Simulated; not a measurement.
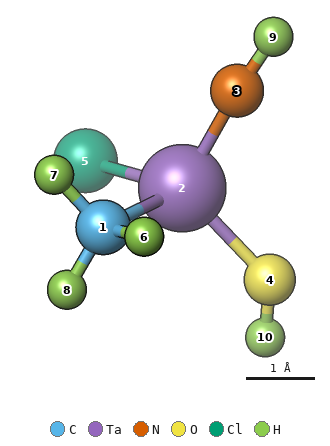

Figure 1. The starting structure (ball-and-stick view, seen at a tilt; atoms are numbered from 1 in the order of the input). Sticks mark near contacts. Bond lengths as drawn: Cl–Ta 2.32 Å, C–H 1.09 to 1.10 Å, C–Ta 2.15 Å, H–N 1.01 Å, H–O 0.96 Å, N–Ta 1.76 Å and O–Ta 1.90 Å.

**Molecular dynamics, with input and output: CH5ClNOTa (part 1 of 2)**

- system: CH5ClNOTa, SMILES [CH3][Ta](=[NH])([OH])[Cl]
- method: RKS r2SCAN-d3bjatm/def2-SVP

The geometry comes from this level: PBE0-D4/def2-TZVP. Figures and captions count atoms from 1; the log counts them from 0 in places.

The input
```yaml
crystal:
  periodic: [false, false, false]
  atoms:
    - {symbol: C, position_ang: [-1.348537, -0.278437, -0.536378]}
    - {symbol: Ta, position_ang: [0.532209, 0.383826, 0.271504]}
    - {symbol: N, position_ang: [0.681303, -0.546690, 1.756488]}
    - {symbol: O, position_ang: [1.881049, -0.196947, -0.941535]}
    - {symbol: Cl, position_ang: [0.383793, 2.666176, 0.657323]}
    - {symbol: H, position_ang: [-1.377567, -1.361892, -0.676564]}
    - {symbol: H, position_ang: [-2.153609, -0.013998, 0.157715]}
    - {symbol: H, position_ang: [-1.549005, 0.206236, -1.499400]}
    - {symbol: H, position_ang: [0.859343, -1.083110, 2.588625]}
    - {symbol: H, position_ang: [2.174122, 0.173638, -1.774878]}
basis:
  gaussian: {orbitals: def2-SVP}
hamiltonian: {xc: {name: r2SCAN}, dispersion: d3bjatm}
md: {timestep: 1 fs, n_steps: 50, ensemble: nvt_langevin, temperature: 1500, initial_velocities: maxwell_boltzmann, friction: 0.01, seed: 612}
```

Command:
```bash
dft run in.yaml --threads 4 --pin off --events-out ev --progress --plain --max-ram 10444MiB
```

Log
```
Functional definition: r2SCAN
  name "r2SCAN"
  cite "Furness, Kaplan, Ning, Perdew & Sun, J. Phys. Chem. Lett. 11, 8208 (2020) doi:10.1021/acs.jpclett.0c02405"
  cite "Furness, Kaplan, Ning, Perdew & Sun, J. Phys. Chem. Lett. 11, 9248 (2020) doi:10.1021/acs.jpclett.0c03077"
  parent r2scan
  parameter k0 = 0.174
  parameter k1 = 0.065
  parameter a1 = 4.9479
  exchange = r2scan_x(k0 = k0, k1 = k1, a1 = a1)
  correlation = r2scan_c
1262 factors; their error is unknown
mean field evaluation 1: about -18703.8587 eV, gradient 9.9e1 eV
mean field evaluation 2: about -18535.5433 eV, gradient 2.6e2 eV
mean field evaluation 4: about -18722.2951 eV, gradient 2.9e1 eV
mean field evaluation 8: about -18724.2419 eV, gradient 4.6e-1 eV
mean field evaluation 16: about -18724.1844 eV, gradient 2.9e-4 eV
mean field -18724.18441089 eV, -688.1010853921 hartree, gradient 1.5e-5 eV, S^2 0.000000; 0 other end points of the search recorded, 0 dependent functions left out
the calculation of the forces begins
reference -18724.18443155 eV, -688.1010861514 hartree; 28, 28 occupied and 89, 89 virtual orbitals, 1262 factors
md step     0: t =     0.00 fs  T =  1350.0 K  F+E_penalty+E_count = -18724.25088765 eV  E_kin = 1.745010 eV  (31 SCF iters)
these checks for a lower state are left out or cut short: starts, cluster_reference, orbital_swaps, neighbouring_geometries, increment
1262 factors; their error is unknown
mean field -18724.01240237 eV, -688.0947641958 hartree, gradient 1.7e-5 eV, S^2 0.000000; 0 other end points of the search recorded, 0 dependent functions left out
the calculation of the forces begins
reference -18724.01242299 eV, -688.0947649534 hartree; 28, 28 occupied and 89, 89 virtual orbitals, 1262 factors
md step     1: t =     1.00 fs  T =  1382.4 K  F+E_penalty+E_count = -18724.07878892 eV  E_kin = 1.786903 eV  (34 SCF iters, 3 dispersion substeps)
[... from here on the SCF iterations and repeated set-up lines of each step are left out, up to the last step ...]
md step     2: t =     2.00 fs  T =  1167.1 K  F+E_penalty+E_count = -18723.79687335 eV  E_kin = 1.508613 eV  (33 SCF iters, 3 dispersion substeps)
md step     3: t =     3.00 fs  T =  1198.7 K  F+E_penalty+E_count = -18723.72369188 eV  E_kin = 1.549487 eV  (33 SCF iters, 3 dispersion substeps)
md step     4: t =     4.00 fs  T =  1113.2 K  F+E_penalty+E_count = -18723.83159664 eV  E_kin = 1.438902 eV  (34 SCF iters, 3 dispersion substeps)
md step     5: t =     5.00 fs  T =  1217.1 K  F+E_penalty+E_count = -18723.87438025 eV  E_kin = 1.573219 eV  (34 SCF iters, 3 dispersion substeps)
md step     6: t =     6.00 fs  T =   997.3 K  F+E_penalty+E_count = -18723.59445211 eV  E_kin = 1.289120 eV  (34 SCF iters, 3 dispersion substeps)
md step     7: t =     7.00 fs  T =   819.6 K  F+E_penalty+E_count = -18723.34765678 eV  E_kin = 1.059412 eV  (34 SCF iters, 3 dispersion substeps)
md step     8: t =     8.00 fs  T =   916.2 K  F+E_penalty+E_count = -18723.49575169 eV  E_kin = 1.184290 eV  (33 SCF iters, 3 dispersion substeps)
md step     9: t =     9.00 fs  T =   864.6 K  F+E_penalty+E_count = -18723.50266521 eV  E_kin = 1.117587 eV  (34 SCF iters, 3 dispersion substeps)
md step    10: t =    10.00 fs  T =   700.3 K  F+E_penalty+E_count = -18723.30179604 eV  E_kin = 0.905226 eV  (34 SCF iters, 3 dispersion substeps)
md step    11: t =    11.00 fs  T =   616.5 K  F+E_penalty+E_count = -18723.13836590 eV  E_kin = 0.796899 eV  (35 SCF iters, 3 dispersion substeps)
md step    12: t =    12.00 fs  T =   630.0 K  F+E_penalty+E_count = -18723.14903566 eV  E_kin = 0.814325 eV  (34 SCF iters, 3 dispersion substeps)
md step    13: t =    13.00 fs  T =   742.3 K  F+E_penalty+E_count = -18723.35383990 eV  E_kin = 0.959560 eV  (34 SCF iters, 3 dispersion substeps)
md step    14: t =    14.00 fs  T =   927.6 K  F+E_penalty+E_count = -18723.50811828 eV  E_kin = 1.199068 eV  (34 SCF iters, 3 dispersion substeps)
md step    15: t =    15.00 fs  T =   808.9 K  F+E_penalty+E_count = -18723.35400904 eV  E_kin = 1.045632 eV  (34 SCF iters, 3 dispersion substeps)
md step    16: t =    16.00 fs  T =   799.3 K  F+E_penalty+E_count = -18723.35717811 eV  E_kin = 1.033164 eV  (33 SCF iters, 3 dispersion substeps)
md step    17: t =    17.00 fs  T =   808.9 K  F+E_penalty+E_count = -18723.45645274 eV  E_kin = 1.045568 eV  (33 SCF iters, 3 dispersion substeps)
md step    18: t =    18.00 fs  T =   736.4 K  F+E_penalty+E_count = -18723.35044121 eV  E_kin = 0.951867 eV  (33 SCF iters, 3 dispersion substeps)
md step    19: t =    19.00 fs  T =   737.9 K  F+E_penalty+E_count = -18723.27286468 eV  E_kin = 0.953762 eV  (33 SCF iters, 3 dispersion substeps)
md step    20: t =    20.00 fs  T =   866.1 K  F+E_penalty+E_count = -18723.35402754 eV  E_kin = 1.119466 eV  (34 SCF iters, 3 dispersion substeps)
md step    21: t =    21.00 fs  T =  1022.4 K  F+E_penalty+E_count = -18723.52449467 eV  E_kin = 1.321571 eV  (33 SCF iters, 3 dispersion substeps)
md step    22: t =    22.00 fs  T =  1021.5 K  F+E_penalty+E_count = -18723.59987514 eV  E_kin = 1.320349 eV  (33 SCF iters, 3 dispersion substeps)
md step    23: t =    23.00 fs  T =   839.3 K  F+E_penalty+E_count = -18723.48398767 eV  E_kin = 1.084857 eV  (34 SCF iters, 3 dispersion substeps)
md step    24: t =    24.00 fs  T =  1002.2 K  F+E_penalty+E_count = -18723.60383437 eV  E_kin = 1.295388 eV  (33 SCF iters, 3 dispersion substeps)
md step    25: t =    25.00 fs  T =  1269.7 K  F+E_penalty+E_count = -18723.93582045 eV  E_kin = 1.641260 eV  (33 SCF iters, 3 dispersion substeps)
md step    26: t =    26.00 fs  T =  1277.6 K  F+E_penalty+E_count = -18723.86932162 eV  E_kin = 1.651385 eV  (33 SCF iters, 3 dispersion substeps)
md step    27: t =    27.00 fs  T =  1063.3 K  F+E_penalty+E_count = -18723.53756963 eV  E_kin = 1.374394 eV  (33 SCF iters, 3 dispersion substeps)
md step    28: t =    28.00 fs  T =   817.2 K  F+E_penalty+E_count = -18723.31937248 eV  E_kin = 1.056274 eV  (33 SCF iters, 3 dispersion substeps)
md step    29: t =    29.00 fs  T =   873.5 K  F+E_penalty+E_count = -18723.43050815 eV  E_kin = 1.129096 eV  (33 SCF iters, 3 dispersion substeps)
md step    30: t =    30.00 fs  T =  1113.8 K  F+E_penalty+E_count = -18723.73443889 eV  E_kin = 1.439690 eV  (33 SCF iters, 3 dispersion substeps)
md step    31: t =    31.00 fs  T =  1194.2 K  F+E_penalty+E_count = -18723.85590911 eV  E_kin = 1.543599 eV  (34 SCF iters, 3 dispersion substeps)
md step    32: t =    32.00 fs  T =  1001.8 K  F+E_penalty+E_count = -18723.60846322 eV  E_kin = 1.294932 eV  (34 SCF iters, 3 dispersion substeps)
md step    33: t =    33.00 fs  T =   819.0 K  F+E_penalty+E_count = -18723.46432037 eV  E_kin = 1.058629 eV  (34 SCF iters, 3 dispersion substeps)
md step    34: t =    34.00 fs  T =   861.5 K  F+E_penalty+E_count = -18723.54574609 eV  E_kin = 1.113535 eV  (34 SCF iters, 3 dispersion substeps)
md step    35: t =    35.00 fs  T =   892.9 K  F+E_penalty+E_count = -18723.61582559 eV  E_kin = 1.154173 eV  (34 SCF iters, 3 dispersion substeps)
md step    36: t =    36.00 fs  T =   838.0 K  F+E_penalty+E_count = -18723.67551121 eV  E_kin = 1.083179 eV  (33 SCF iters, 3 dispersion substeps)
md step    37: t =    37.00 fs  T =   890.0 K  F+E_penalty+E_count = -18723.68290527 eV  E_kin = 1.150370 eV  (34 SCF iters, 3 dispersion substeps)
md step    38: t =    38.00 fs  T =   825.9 K  F+E_penalty+E_count = -18723.64528930 eV  E_kin = 1.067600 eV  (33 SCF iters, 3 dispersion substeps)
md step    39: t =    39.00 fs  T =   853.8 K  F+E_penalty+E_count = -18723.64095878 eV  E_kin = 1.103598 eV  (34 SCF iters, 3 dispersion substeps)
md step    40: t =    40.00 fs  T =   861.4 K  F+E_penalty+E_count = -18723.64288337 eV  E_kin = 1.113440 eV  (33 SCF iters, 3 dispersion substeps)
md step    41: t =    41.00 fs  T =   937.5 K  F+E_penalty+E_count = -18723.63119254 eV  E_kin = 1.211780 eV  (34 SCF iters, 3 dispersion substeps)
md step    42: t =    42.00 fs  T =  1008.7 K  F+E_penalty+E_count = -18723.80405856 eV  E_kin = 1.303868 eV  (33 SCF iters, 3 dispersion substeps)
md step    43: t =    43.00 fs  T =  1127.1 K  F+E_penalty+E_count = -18724.00220220 eV  E_kin = 1.456936 eV  (34 SCF iters, 3 dispersion substeps)
md step    44: t =    44.00 fs  T =   985.8 K  F+E_penalty+E_count = -18723.87062325 eV  E_kin = 1.274217 eV  (35 SCF iters, 3 dispersion substeps)
md step    45: t =    45.00 fs  T =   761.9 K  F+E_penalty+E_count = -18723.63240872 eV  E_kin = 0.984860 eV  (34 SCF iters, 3 dispersion substeps)
md step    46: t =    46.00 fs  T =   763.2 K  F+E_penalty+E_count = -18723.61807731 eV  E_kin = 0.986504 eV  (34 SCF iters, 3 dispersion substeps)
md step    47: t =    47.00 fs  T =   898.9 K  F+E_penalty+E_count = -18723.74344597 eV  E_kin = 1.161976 eV  (34 SCF iters, 3 dispersion substeps)
md step    48: t =    48.00 fs  T =   941.5 K  F+E_penalty+E_count = -18723.83734451 eV  E_kin = 1.216930 eV  (34 SCF iters, 3 dispersion substeps)
md step    49: t =    49.00 fs  T =   834.9 K  F+E_penalty+E_count = -18723.75199924 eV  E_kin = 1.079253 eV  (34 SCF iters, 3 dispersion substeps)
these checks for a lower state are left out or cut short: starts, cluster_reference, orbital_swaps, neighbouring_geometries, increment
1262 factors; their error is unknown
mean field -18723.50504756 eV, -688.0761192504 hartree, gradient 1.5e-5 eV, S^2 0.000000; 0 other end points of the search recorded, 0 dependent functions left out
the calculation of the forces begins
reference -18723.50506741 eV, -688.0761199797 hartree; 28, 28 occupied and 89, 89 virtual orbitals, 1262 factors
1262 factors; their error is unknown
mean field evaluation 416: about -18703.2631 eV, gradient 9.8e1 eV
mean field -18723.50504756 eV, -688.0761192504 hartree, gradient 1.8e-5 eV, S^2 0.000000; 1 other end points of the search recorded, 0 dependent functions left out
the calculation of the forces begins
reference -18723.50506741 eV, -688.0761199797 hartree; 28, 28 occupied and 89, 89 virtual orbitals, 1262 factors
md step    50: t =    50.00 fs  T =   815.8 K  F+E_penalty+E_count = -18723.57094773 eV  E_kin = 1.054566 eV  (34 SCF iters, 3 dispersion substeps)
```

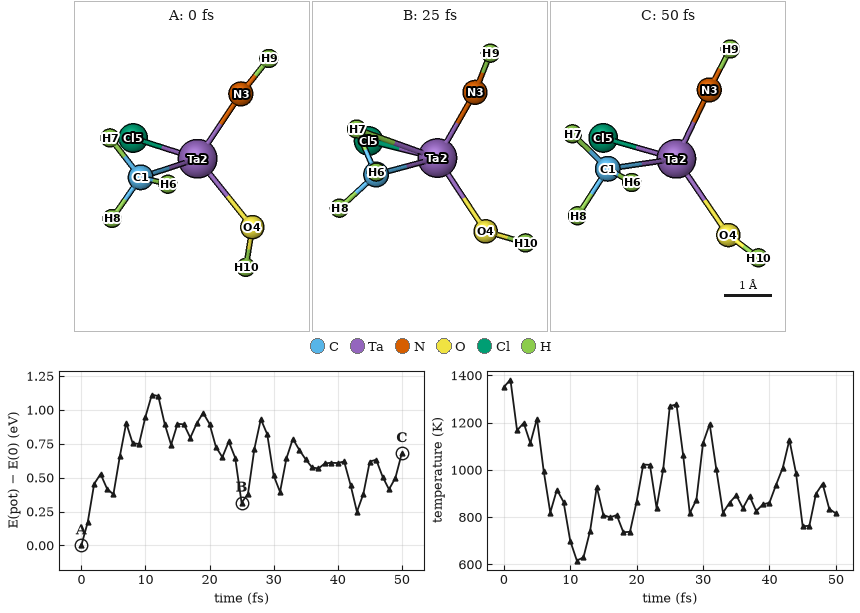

Figure 2. Frames of the molecular dynamics (ball-and-stick, seen at a tilt) above the curves, on which the letters mark them. The trajectory kept here has 51 frames over 50 fs. The temperature starts at 1350 K, ranges from 617 to 1382 K and averages 943 K over the second half. The potential energy ends 0.680 eV above its first value. After an unweighted best fit of the last frame on the first, the root-mean-square displacement is 0.34 Å, and H10 has moved furthest (0.74 Å).

```
Total energy: -18723.57096757 eV, -688.0785417661 hartree
Atom 0 at    -1.464699     0.004628     0.004466 Å, force    -2.991385    -1.217947    -2.674647 eV/Å
Atom 1 at     0.620821     0.370607     0.315783 Å, force    -0.398356    -0.063101    -0.645530 eV/Å
Atom 2 at     0.761889    -0.645814     1.768417 Å, force     0.780408     0.018613     0.232677 eV/Å
Atom 3 at     1.663664    -0.117250    -1.321447 Å, force    -2.085684     2.264043     2.908840 eV/Å
Atom 4 at     0.293698     2.640335     0.858830 Å, force     0.474232    -0.396455    -0.022341 eV/Å
Atom 5 at    -1.622926    -1.110461    -0.349424 Å, force     0.689000     1.437062     0.525962 eV/Å
Atom 6 at    -2.375190     0.051493     0.730526 Å, force     1.813834     0.384929    -0.604334 eV/Å
Atom 7 at    -1.865418     0.563163    -1.003862 Å, force     1.002660    -0.814236     2.135849 eV/Å
Atom 8 at     0.939565    -1.172077     2.637968 Å, force    -0.230917     0.291726    -0.641329 eV/Å
Atom 9 at     1.963107    -0.822497    -1.835316 Å, force     0.946207    -1.904636    -1.215145 eV/Å
Dipole moment:     0.112071    -0.549902    -0.175965 e Å
```

Trajectory as extended XYZ (Å, eV, eV/Å), 20 of the 51 frames kept, from step=0 to step=50
```
10
Properties=species:S:1:pos:R:3:forces:R:3 step=0 time_fs=0.0 energy=-18724.25089 temperature=1350.0
C    -1.3485   -0.2784   -0.5364    0.3028   0.0868   0.1238
Ta    0.5322    0.3838    0.2715   -0.2089   0.1924  -0.3812
N     0.6813   -0.5467    1.7565   -0.0309  -0.1425   0.1706
O     1.8810   -0.1969   -0.9415    0.0424  -0.2499   0.1345
Cl    0.3838    2.6662    0.6573   -0.0366   0.3104   0.0646
H    -1.3776   -1.3619   -0.6766   -0.0214  -0.3329  -0.0407
H    -2.1536   -0.0140    0.1577   -0.2329   0.0691   0.2073
H    -1.5490    0.2062   -1.4994   -0.0398   0.1470  -0.2772
H     0.8593   -1.0831    2.5886    0.0743  -0.2067   0.3308
H     2.1741    0.1736   -1.7749    0.1509   0.1263  -0.3325
10
Properties=species:S:1:pos:R:3:forces:R:3 step=3 time_fs=3.0 energy=-18723.72369 temperature=1198.7
C    -1.3542   -0.2678   -0.5229    1.3166   1.0981   0.7700
Ta    0.5332    0.3872    0.2743    1.0642  -1.1215  -0.6667
N     0.6804   -0.5581    1.7831   -0.0288  -0.4002   0.0930
O     1.8775   -0.2181   -0.9892    1.2843   1.6904  -3.1065
Cl    0.3697    2.6546    0.6505   -0.0965   0.5585   0.1317
H    -1.4249   -1.3104   -0.6774   -0.3281  -1.6570   0.1575
H    -1.9014    0.0971    0.3449   -0.9001  -0.1458   0.3122
H    -1.6645    0.2291   -1.4198   -0.2674   0.7410  -0.8591
H     0.8676   -1.2153    2.5618   -0.1366   0.6559  -0.6493
H     2.3264    0.1530   -1.9130   -1.9078  -1.4194   3.8172
10
Properties=species:S:1:pos:R:3:forces:R:3 step=5 time_fs=5.0 energy=-18723.87438 temperature=1217.1
C    -1.3483   -0.2625   -0.5087    0.2848   1.0832   0.1708
Ta    0.5332    0.3902    0.2777    1.7480  -2.1612  -0.7033
N     0.6797   -0.5692    1.8022   -0.2343   0.4527  -1.1782
O     1.8749   -0.2241   -1.0287   -0.7281   0.7570   0.6399
Cl    0.3611    2.6448    0.6469   -0.1197   0.7697   0.1884
H    -1.4631   -1.3424   -0.6672   -0.3054  -0.0424   0.5287
H    -1.7632    0.1668    0.4715   -0.6074  -0.7774  -1.0164
H    -1.7312    0.2786   -1.4246    0.3309  -0.1739   0.8691
H     0.8706   -1.2762    2.5121   -0.0118   0.2492  -0.0711
H     2.3487    0.0798   -1.8252   -0.3569  -0.1568   0.5721
```

Run time: the run behind this (10 atoms in its input) took 2.6 min on 4 threads of Arm Neoverse V1. The host was shared, so the time is rough. The program was a development build.
